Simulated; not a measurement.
Geometry relaxation, with input and output: BaTiO₃ (part 1 of 4)

- system: BaTiO₃ (slab, 20 atoms in the cell)
- method: DFT PBEsol, scalar-relativistic, plane waves, PAW, no spin polarisation

The structure derives from an entry of the Crystallography Open Database. It belongs to a series of runs on one base structure; here: (1 1 0) slab, atoms relaxed. Figures and captions count atoms from 1; the log counts them from 0 in places.

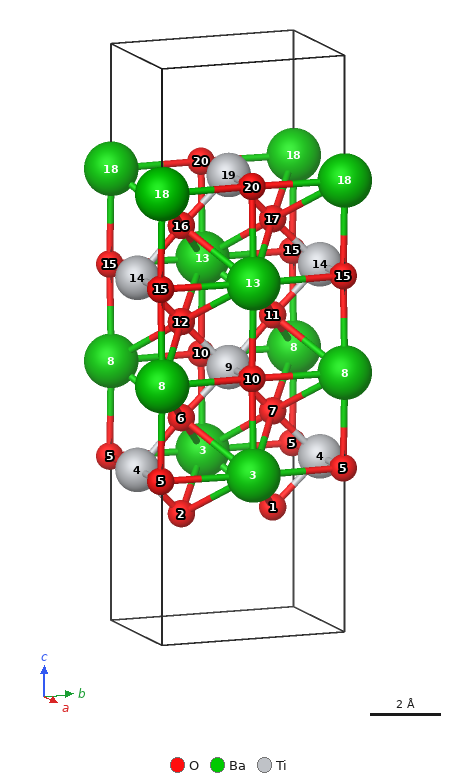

Figure 1. The input geometry (ball-and-stick view of the cell of the calculation, with the vacuum cut short, seen slightly off an axis; atoms are numbered from 1 in the order of the input). An atom can appear more than once, as a periodic image.

**Input**
```yaml
crystal:
  lattice:
    - [4.0433218655, 0.0, 0.0]
    - [0.0, 5.5942635864, 0.0]
    - [0.0, 0.0, 24.7899612762]
  atoms:
    - { symbol: O, position: [0.485902257, 0.75, 0.3025418199] }
    - { symbol: O, position: [0.485902257, 0.25, 0.3025418199] }
    - { symbol: Ba, position: [0.004895799, 0.5, 0.3589584428] }
    - { symbol: Ti, position: [0.520064016, 0.0, 0.3589584428] }
    - { symbol: O, position: [0.9752356709, 0.0, 0.3589584428] }
    - { symbol: O, position: [0.485902257, 0.25, 0.4153750657] }
    - { symbol: O, position: [0.485902257, 0.75, 0.4153750657] }
    - { symbol: Ba, position: [0.004895799, 0.0, 0.4717916886] }
    - { symbol: Ti, position: [0.520064016, 0.5, 0.4717916886] }
    - { symbol: O, position: [0.9752356709, 0.5, 0.4717916886] }
    - { symbol: O, position: [0.485902257, 0.75, 0.5282083114] }
    - { symbol: O, position: [0.485902257, 0.25, 0.5282083114] }
    - { symbol: Ba, position: [0.004895799, 0.5, 0.5846249343] }
    - { symbol: Ti, position: [0.520064016, 0.0, 0.5846249343] }
    - { symbol: O, position: [0.9752356709, 0.0, 0.5846249343] }
    - { symbol: O, position: [0.485902257, 0.25, 0.6410415572] }
    - { symbol: O, position: [0.485902257, 0.75, 0.6410415572] }
    - { symbol: Ba, position: [0.004895799, 0.0, 0.6974581801] }
    - { symbol: Ti, position: [0.520064016, 0.5, 0.6974581801] }
    - { symbol: O, position: [0.9752356709, 0.5, 0.6974581801] }
basis:
  ecutwfc: 420
kpoints:
  mp_grid: { grid: [7, 5, 1] }
hamiltonian:
  xc: pbesol
scf:
  occupations: { method: gaussian, width: 0.05 }
output:
  forces: true
  eigenvalues: true
  write_density: true
  write_potential: true
  elf: true
  volumetric_format: npy
relax:
  adjacent_minimum: "off"
  f_tol: 0.02
  max_steps: 60
efield:
  axis: 3
  dipole_correction: true
  ramp_width: 0.04
```

Run on 2 threads of Intel Xeon (Granite Rapids), 32 GiB of memory available, shared host.

Command:
```bash
dft run input.yaml --threads 2 --pin off --max-ram 5120MiB --backend cpu --events-out ev --progress --plain --runs-dir out
```

**Log**
```
Engine: dft, x86_64-unknown-linux-gnu
Pseudopotentials: kind: paw
Pseudopotential: O, paw, valence charge 6, recommended cutoff 420 eV (normal), O.paw
Pseudopotential: Ba, paw, valence charge 10, recommended cutoff 420 eV (normal), Ba.paw
Pseudopotential: Ti, paw, valence charge 12, recommended cutoff 420 eV (normal), Ti.paw
Functional definition: PBEsol
  exchange = pbesol_x
  correlation = pbesol_c
Crystal: 20 atoms, lattice volume = 560.734 Å³
Basis set: ecut = 420 eV, 10989 PW (Γ), exchange–correlation on 60×80×360 points (8 copies of the dense FFT grid, shifted against one another)
Bands: 100, of which v1, the nominal top of the filled ones, is band 80 counted from 1 (79 counted from 0)
Symmetry: 2 space group operations
Space group: Pm (ITA 6), of the structure as read, at distance tolerance 8.2e-5 Å
k-points: 12 of 35 (time reversal used)
Non-local potential: O, projectors of the file, l = 0: 2, l = 1: 2, l = 2: 1
Non-local potential: Ba, projectors of the file, l = 0: 3, l = 1: 2, l = 2: 2, l = 3: 2
Non-local potential: Ti, projectors of the file, l = 0: 3, l = 1: 2, l = 2: 3, l = 3: 1
PAW form: soft (Blöchl's): semilocal exchange-correlation on the pseudo side does not see the compensation charge
PAW frozen core: O, regenerated for the run's functional, and the local potential with it (the file was generated under x = pbe(κ = 0.804, μ = 0.2195149727645171), c = pbe(β = 0.06672455060314922))
PAW frozen core: Ba, regenerated for the run's functional, and the local potential with it (the file was generated under x = pbe(κ = 0.804, μ = 0.2195149727645171), c = pbe(β = 0.06672455060314922))
PAW frozen core: Ti, regenerated for the run's functional, and the local potential with it (the file was generated under x = pbe(κ = 0.804, μ = 0.2195149727645171), c = pbe(β = 0.06672455060314922))
PAW one-centre angular grid: O, 110 points (default); XC on 64 Gauss nodes
PAW one-centre angular grid: Ba, 194 points (default); XC on 64 Gauss nodes
PAW one-centre angular grid: Ti, 590 points (default); XC on 64 Gauss nodes
Initial density: superposition of atomic densities (neutral atoms: chi_scale 0, normalization atom), corrected by the library's trained network
Initial wavefunctions: pseudopotential atomic-orbital guess
Functional: x = pbesol(κ = 0.804, μ = 0.12345679012345678), c = pbesol(β = 0.046)
SCF iter   1: F=—  HF=-40099.068973 eV  |F-HF|=—  |Δ(HF+E_count)|=         —  Δρ=2.37e-2  dr2=1.73e1  ethr=1.77e-3  p=0.652 e·Å  D=2.11e-1 V/Å  ΔV_dip=-5.22 eV  dr2_dipole=1.03e1  V_vac-E_F(+/−)=3.28/8.50 eV  ⟨swp⟩=9.8  Hψ=6536  notcnv=0  defer=17
efield: sawtooth ramp at fractional position 0.9800 (placed from the atoms, in the widest stretch of the axis that holds none; the zero of the levels goes with the place), width 0.0400; the density the first Hamiltonian is built on has a dipole p = 0.652 e·Å; the dipole correction subtracts the counter field D = 2.11e-1 V/Å, which shifts the + side's vacuum level by -5.22 eV against the − side's; the planar-averaged density in the ramp window peaks in size at 5.7e-5 e/Å³
preconditioner: auto → LDOS  [metal: Δε(μ)=0.032 eV  Ē_g=10.004 eV  σ=0.050 eV  W_gap=0.35  n_scr=108 (ndim 8)  ℏωp=17.2 eV  f_vac=0.488  D(μ)=22.03/eV (n_scr^D=174)  β→1.0]
SCF iter   2: F=—  HF=-40098.994167 eV  |F-HF|=—  |Δ(HF+E_count)|=   7.48e-2  Δρ=1.99e-2  dr2=6.69e0  ethr=1.77e-3  p=0.664 e·Å  D=2.14e-1 V/Å  ΔV_dip=-5.31 eV  dr2_dipole=3.47e0  V_vac-E_F(+/−)=3.31/8.63 eV  ⟨swp⟩=2.0  Hψ=2096  notcnv=0  defer=144
SCF iter   3: F=—  HF=-40098.829669 eV  |F-HF|=—  |Δ(HF+E_count)|=   1.64e-1  Δρ=6.57e-3  dr2=9.28e-1  ethr=1.77e-3  p=0.666 e·Å  D=2.15e-1 V/Å  ΔV_dip=-5.33 eV  dr2_dipole=5.22e-1  V_vac-E_F(+/−)=3.30/8.63 eV  ⟨swp⟩=2.0  Hψ=1503  notcnv=0  defer=144
SCF iter   4: F=—  HF=-40098.845207 eV  |F-HF|=—  |Δ(HF+E_count)|=   1.55e-2  Δρ=2.02e-3  dr2=1.05e-1  ethr=5.80e-4  p=0.669 e·Å  D=2.16e-1 V/Å  ΔV_dip=-5.35 eV  dr2_dipole=5.40e-2  V_vac-E_F(+/−)=3.30/8.65 eV  ⟨swp⟩=1.7  Hψ=1080  notcnv=0  defer=144
SCF iter   5: F=—  HF=-40098.850863 eV  |F-HF|=—  |Δ(HF+E_count)|=   5.66e-3  Δρ=1.66e-3  dr2=3.27e-2  ethr=6.57e-5  p=0.673 e·Å  D=2.17e-1 V/Å  ΔV_dip=-5.38 eV  dr2_dipole=9.84e-7  V_vac-E_F(+/−)=3.29/8.67 eV  ⟨swp⟩=2.0  Hψ=1546  notcnv=0  defer=144
SCF iter   6: F=—  HF=-40098.850624 eV  |F-HF|=—  |Δ(HF+E_count)|=   2.39e-4  Δρ=1.10e-3  dr2=1.47e-2  ethr=2.04e-5  p=0.675 e·Å  D=2.18e-1 V/Å  ΔV_dip=-5.40 eV  dr2_dipole=1.80e-4  V_vac-E_F(+/−)=3.28/8.69 eV  ⟨swp⟩=2.0  Hψ=1370  notcnv=0  defer=144
SCF iter   7: F=—  HF=-40098.848971 eV  |F-HF|=—  |Δ(HF+E_count)|=   1.65e-3  Δρ=7.09e-4  dr2=9.00e-3  ethr=9.20e-6  p=0.678 e·Å  D=2.19e-1 V/Å  ΔV_dip=-5.43 eV  dr2_dipole=2.41e-3  V_vac-E_F(+/−)=3.28/8.71 eV  ⟨swp⟩=1.9  Hψ=1326  notcnv=0  defer=144
SCF iter   8: F=—  HF=-40098.849518 eV  |F-HF|=—  |Δ(HF+E_count)|=   5.46e-4  Δρ=5.96e-4  dr2=4.22e-3  ethr=5.63e-6  p=0.679 e·Å  D=2.19e-1 V/Å  ΔV_dip=-5.43 eV  dr2_dipole=1.00e-3  V_vac-E_F(+/−)=3.28/8.71 eV  ⟨swp⟩=1.3  Hψ=1193  notcnv=0  defer=144
SCF iter   9: F=—  HF=-40098.849498 eV  |F-HF|=—  |Δ(HF+E_count)|=   2.00e-5  Δρ=2.44e-4  dr2=4.42e-4  ethr=2.64e-6  p=0.678 e·Å  D=2.19e-1 V/Å  ΔV_dip=-5.43 eV  dr2_dipole=2.72e-5  V_vac-E_F(+/−)=3.28/8.71 eV  ⟨swp⟩=1.5  Hψ=1215  notcnv=0  defer=144
SCF iter  10: F=—  HF=-40098.849598 eV  |F-HF|=—  |Δ(HF+E_count)|=   1.01e-4  Δρ=1.68e-4  dr2=1.17e-4  ethr=2.76e-7  p=0.678 e·Å  D=2.19e-1 V/Å  ΔV_dip=-5.42 eV  dr2_dipole=4.91e-7  V_vac-E_F(+/−)=3.29/8.71 eV  ⟨swp⟩=2.0  Hψ=1519  notcnv=0  defer=144
SCF iter  11: F=—  HF=-40098.849589 eV  |F-HF|=—  |Δ(HF+E_count)|=   9.68e-6  Δρ=9.94e-5  dr2=1.12e-4  ethr=7.29e-8  p=0.677 e·Å  D=2.19e-1 V/Å  ΔV_dip=-5.42 eV  dr2_dipole=3.20e-5  V_vac-E_F(+/−)=3.29/8.71 eV  ⟨swp⟩=2.0  Hψ=1652  notcnv=0  defer=144
SCF iter  12: F=-40098.849588 eV  HF=-40098.849592 eV  |F-HF|=4.35e-6  |Δ(HF+E_count)|=   3.26e-6  Δρ=3.20e-5  dr2=9.43e-6  ethr=6.25e-9  p=0.677 e·Å  D=2.18e-1 V/Å  ΔV_dip=-5.42 eV  dr2_dipole=3.41e-7  V_vac-E_F(+/−)=3.29/8.70 eV  ⟨swp⟩=23.8  Hψ=14198  notcnv=0
WARN: efield: at this solve's end the planar-averaged density reaches 1.11e-5 e/Å³ inside the ramp window [0.9397, 0.0603] (bound 1e-5 e/Å³), and -1.41e-6 e/Å³ on another of its planes; the window's nearer edge stands 6.00 Å from this solve's nearest atom along the axis. Its work functions, free energy, forces, stress, dipole, levels and responses can be off, and this figure does not tell by how much. A short vacuum, a low `basis.ecutwfc` or `basis.ecutrho_ratio` and negative occupations (`scf.occupations.method`) can put density there. See the manual's quickstart, § The vacuum guard
SCF 1 converged in 12 iterations: F = -40098.849588 eV  dr2 = 9.43e-6
  greatest PAW one-centre occupation: 0.999 electrons in one spin orbital (limit 2), on the Ti atom at site 8 (counted from 0), in its partial waves of l = 0
relax step   1: F+E_penalty+E_count = -40098.84958761 eV  Δ(F+E_penalty+E_count) = +0.000e0 eV  max|allowed force component| = 3.624e0 eV/Å  Δτ_max = 0.0000 Å  (12 SCF iters, dr2 threshold 1.00e-5 eV, accepted)
Initial density: handed on by an earlier stage of this run
Initial wavefunctions: those handed on with the density
SCF iter   1: F=—  HF=-40101.122574 eV  |F-HF|=—  |Δ(HF+E_count)|=         —  Δρ=3.29e-2  dr2=4.16e1  ethr=3.10e-3  p=0.677 e·Å  D=2.18e-1 V/Å  ΔV_dip=-5.42 eV  dr2_dipole=2.81e1  V_vac-E_F(+/−)=3.45/8.86 eV  ⟨swp⟩=4.2  Hψ=2831  notcnv=0  defer=8
efield: sawtooth ramp at fractional position 0.9800 (handed on by an earlier solve), width 0.0400; the density the first Hamiltonian is built on has a dipole p = 0.677 e·Å; the dipole correction subtracts the counter field D = 2.18e-1 V/Å, which shifts the + side's vacuum level by -5.42 eV against the − side's; the planar-averaged density in the ramp window peaks in size at 1.0e-5 e/Å³
preconditioner: auto → LDOS  [metal: Δε(μ)=0.028 eV  Ē_g=10.196 eV  σ=0.050 eV  W_gap=0.29  n_scr=108 (ndim 8)  ℏωp=17.2 eV  f_vac=0.490  D(μ)=2.87/eV (n_scr^D=6)  β→1.0]
SCF iter   2: F=—  HF=-40113.676765 eV  |F-HF|=—  |Δ(HF+E_count)|=    1.26e1  Δρ=1.81e-1  dr2=1.59e3  ethr=3.10e-3  p=0.754 e·Å  D=2.43e-1 V/Å  ΔV_dip=-6.04 eV  dr2_dipole=9.22e2  V_vac-E_F(+/−)=3.05/9.09 eV  ⟨swp⟩=3.2  Hψ=2123  notcnv=0  defer=132  recentre
SCF iter   3: F=—  HF=-40100.879195 eV  |F-HF|=—  |Δ(HF+E_count)|=    1.28e1  Δρ=2.79e-2  dr2=3.23e1  ethr=3.10e-3  p=0.683 e·Å  D=2.21e-1 V/Å  ΔV_dip=-5.47 eV  dr2_dipole=2.15e1  V_vac-E_F(+/−)=3.32/8.79 eV  ⟨swp⟩=3.0  Hψ=2099  notcnv=0  defer=84
SCF iter   4: F=—  HF=-40100.513854 eV  |F-HF|=—  |Δ(HF+E_count)|=   3.65e-1  Δρ=6.55e-3  dr2=1.20e0  ethr=3.10e-3  p=0.692 e·Å  D=2.23e-1 V/Å  ΔV_dip=-5.53 eV  dr2_dipole=8.39e-1  V_vac-E_F(+/−)=3.15/8.68 eV  ⟨swp⟩=1.8  Hψ=1389  notcnv=0  defer=97
SCF iter   5: F=—  HF=-40100.493391 eV  |F-HF|=—  |Δ(HF+E_count)|=   2.05e-2  Δρ=2.41e-3  dr2=3.29e-2  ethr=7.50e-4  p=0.675 e·Å  D=2.18e-1 V/Å  ΔV_dip=-5.40 eV  dr2_dipole=1.50e-4  V_vac-E_F(+/−)=3.16/8.56 eV  ⟨swp⟩=2.0  Hψ=1236  notcnv=0  defer=144
SCF iter   6: F=—  HF=-40100.489123 eV  |F-HF|=—  |Δ(HF+E_count)|=   4.27e-3  Δρ=1.70e-3  dr2=3.79e-2  ethr=2.06e-5  p=0.663 e·Å  D=2.14e-1 V/Å  ΔV_dip=-5.30 eV  dr2_dipole=1.75e-2  V_vac-E_F(+/−)=3.13/8.44 eV  ⟨swp⟩=2.5  Hψ=1920  notcnv=0  defer=144
SCF iter   7: F=—  HF=-40100.488321 eV  |F-HF|=—  |Δ(HF+E_count)|=   8.02e-4  Δρ=1.62e-3  dr2=1.21e-1  ethr=2.06e-5  p=0.657 e·Å  D=2.12e-1 V/Å  ΔV_dip=-5.26 eV  dr2_dipole=8.38e-2  V_vac-E_F(+/−)=3.11/8.37 eV  ⟨swp⟩=2.0  Hψ=1365  notcnv=0  defer=144  recentre
SCF iter   8: F=—  HF=-40100.487777 eV  |F-HF|=—  |Δ(HF+E_count)|=   5.45e-4  Δρ=1.04e-3  dr2=6.57e-3  ethr=2.06e-5  p=0.651 e·Å  D=2.10e-1 V/Å  ΔV_dip=-5.21 eV  dr2_dipole=3.27e-5  V_vac-E_F(+/−)=3.10/8.31 eV  ⟨swp⟩=1.5  Hψ=1062  notcnv=0  defer=144
SCF iter   9: F=—  HF=-40100.487730 eV  |F-HF|=—  |Δ(HF+E_count)|=   4.63e-5  Δρ=6.38e-4  dr2=1.04e-2  ethr=4.11e-6  p=0.648 e·Å  D=2.09e-1 V/Å  ΔV_dip=-5.18 eV  dr2_dipole=4.27e-3  V_vac-E_F(+/−)=3.09/8.28 eV  ⟨swp⟩=1.8  Hψ=1174  notcnv=0  defer=144
SCF iter  10: F=—  HF=-40100.487641 eV  |F-HF|=—  |Δ(HF+E_count)|=   8.88e-5  Δρ=4.50e-4  dr2=7.43e-3  ethr=4.11e-6  p=0.647 e·Å  D=2.09e-1 V/Å  ΔV_dip=-5.17 eV  dr2_dipole=4.38e-3  V_vac-E_F(+/−)=3.10/8.28 eV  ⟨swp⟩=1.7  Hψ=1064  notcnv=0  defer=144
SCF iter  11: F=—  HF=-40100.487653 eV  |F-HF|=—  |Δ(HF+E_count)|=   1.19e-5  Δρ=2.74e-4  dr2=2.03e-3  ethr=4.11e-6  p=0.645 e·Å  D=2.08e-1 V/Å  ΔV_dip=-5.16 eV  dr2_dipole=1.19e-3  V_vac-E_F(+/−)=3.10/8.26 eV  ⟨swp⟩=1.0  Hψ=1056  notcnv=0  defer=144
SCF iter  12: F=—  HF=-40100.487664 eV  |F-HF|=—  |Δ(HF+E_count)|=   1.08e-5  Δρ=1.89e-4  dr2=5.23e-4  ethr=1.27e-6  p=0.645 e·Å  D=2.08e-1 V/Å  ΔV_dip=-5.16 eV  dr2_dipole=2.06e-4  V_vac-E_F(+/−)=3.10/8.26 eV  ⟨swp⟩=1.0  Hψ=1056  notcnv=0  defer=144
SCF iter  13: F=-40100.487623 eV  HF=-40100.487670 eV  |F-HF|=4.65e-5  |Δ(HF+E_count)|=   5.60e-6  Δρ=6.66e-5  dr2=4.86e-5  ethr=6.25e-8  p=0.645 e·Å  D=2.08e-1 V/Å  ΔV_dip=-5.16 eV  dr2_dipole=1.40e-5  V_vac-E_F(+/−)=3.10/8.26 eV  ⟨swp⟩=24.2  Hψ=14742  notcnv=0
WARN: efield: at this solve's end the planar-averaged density reaches 1.08e-5 e/Å³ inside the ramp window [0.9397, 0.0603] (bound 1e-5 e/Å³), and -1.09e-6 e/Å³ on another of its planes; the window's nearer edge stands 5.93 Å from this solve's nearest atom along the axis. Its work functions, free energy, forces, stress, dipole, levels and responses can be off, and this figure does not tell by how much. A short vacuum, a low `basis.ecutwfc` or `basis.ecutrho_ratio` and negative occupations (`scf.occupations.method`) can put density there. See the manual's quickstart, § The vacuum guard
SCF 2 converged in 13 iterations: F = -40100.487623 eV  dr2 = 4.86e-5
  greatest PAW one-centre occupation: 0.999 electrons in one spin orbital (limit 2), on the Ti atom at site 3 (counted from 0), in its partial waves of l = 0
relax step   2: F+E_penalty+E_count = -40100.48762320 eV  Δ(F+E_penalty+E_count) = -1.638e0 eV  max|allowed force component| = 3.229e0 eV/Å  Δτ_max = 0.1961 Å  (13 SCF iters, dr2 threshold 1.00e-4 eV, accepted)
[... from here on the SCF iterations and repeated set-up lines of each step are left out, up to the last step ...]
SCF 3 converged in 21 iterations: F = -40102.901336 eV  dr2 = 5.73e-5
relax step   3: F+E_penalty+E_count = -40102.90133574 eV  Δ(F+E_penalty+E_count) = -2.414e0 eV  max|allowed force component| = 1.771e0 eV/Å  Δτ_max = 0.1955 Å  (21 SCF iters, dr2 threshold 1.00e-4 eV, accepted)
SCF 4 converged in 12 iterations: F = -40103.342149 eV  dr2 = 5.77e-5
relax step   4: F+E_penalty+E_count = -40103.34214886 eV  Δ(F+E_penalty+E_count) = -4.408e-1 eV  max|allowed force component| = 1.176e0 eV/Å  Δτ_max = 0.1947 Å  (12 SCF iters, dr2 threshold 1.00e-4 eV, accepted)
SCF 5 converged in 13 iterations: F = -40103.601213 eV  dr2 = 7.82e-5
relax step   5: F+E_penalty+E_count = -40103.60121295 eV  Δ(F+E_penalty+E_count) = -2.591e-1 eV  max|allowed force component| = 6.303e-1 eV/Å  Δτ_max = 0.1990 Å  (13 SCF iters, dr2 threshold 1.00e-4 eV, accepted)
SCF 6 converged in 13 iterations: F = -40103.685620 eV  dr2 = 5.52e-5
relax step   6: F+E_penalty+E_count = -40103.68562014 eV  Δ(F+E_penalty+E_count) = -8.441e-2 eV  max|allowed force component| = 3.784e-1 eV/Å  Δτ_max = 0.2000 Å  (13 SCF iters, dr2 threshold 1.00e-4 eV, accepted)
SCF 7 converged in 13 iterations: F = -40103.726171 eV  dr2 = 1.81e-5
relax step   7: F+E_penalty+E_count = -40103.72617142 eV  Δ(F+E_penalty+E_count) = -4.055e-2 eV  max|allowed force component| = 2.623e-1 eV/Å  Δτ_max = 0.1226 Å  (13 SCF iters, dr2 threshold 4.12e-5 eV, accepted)
SCF 8 converged in 9 iterations: F = -40103.725303 eV  dr2 = 2.15e-5
relax step   8: F+E_penalty+E_count = -40103.72530270 eV  Δ(F+E_penalty+E_count) = +8.687e-4 eV  max|allowed force component| = 2.118e-1 eV/Å  Δτ_max = 0.0775 Å  (9 SCF iters, dr2 threshold 2.48e-5 eV, rejected (line search))
SCF 9 converged in 14 iterations: F = -40103.735534 eV  dr2 = 7.19e-8
relax step   9: F+E_penalty+E_count = -40103.73553359 eV  Δ(F+E_penalty+E_count) = -9.362e-3 eV  max|allowed force component| = 3.540e-2 eV/Å  Δτ_max = 0.0387 Å  (14 SCF iters, accepted)
SCF 10 converged in 13 iterations: F = -40103.735975 eV  dr2 = 3.62e-8
relax step  10: F+E_penalty+E_count = -40103.73597455 eV  Δ(F+E_penalty+E_count) = -4.410e-4 eV  max|allowed force component| = 3.000e-2 eV/Å  Δτ_max = 0.0092 Å  (13 SCF iters, accepted)
```

The PBEsol relaxation behind this (20 atoms in its input) took 6.4 min of wall time on 2 threads of Intel Xeon 6975P-C (Granite Rapids). The machine was shared with other jobs. The program was a development build.
